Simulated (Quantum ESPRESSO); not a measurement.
# Na 3s states at the surface of Na

A free-standing slab of Na with (100) faces, 6 atomic layers thick. Calculated in Quantum ESPRESSO with the LDA functional (a plane-wave cutoff of 544 eV and 10 × 10 × 1 k-points). Curves are smoothed (Gaussian, σ = 0.15 eV).

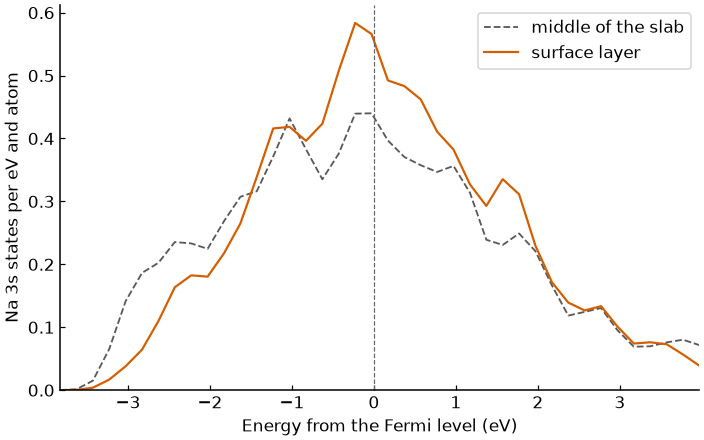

In the range drawn the filled Na 3s states of a surface atom lie at −1.07 eV on average, those of an atom in the middle of the slab at −1.33 eV. At the Fermi level the surface atom has 0.56 Na 3s states per eV, the inner one 0.43.

So thin a slab has no true bulk in its middle.

Wall times in the study that this comes from, which may hold more runs than are used here (LDA, Na, 6 atoms, k-mesh 10×10×1, cutoff 544.2 eV), all on 8 MPI ranks of Arm Neoverse N1, shared host:

| program | run | wall time |
| --- | --- | --- |
| Quantum ESPRESSO's pw.x | SCF | 2 min |
| Quantum ESPRESSO's projwfc.x | projections | 1.5 s |

Each time is that of one step. Some steps read the files of earlier runs, which need not all be listed here.

[This study's Quantum ESPRESSO runs used version 7.5.]
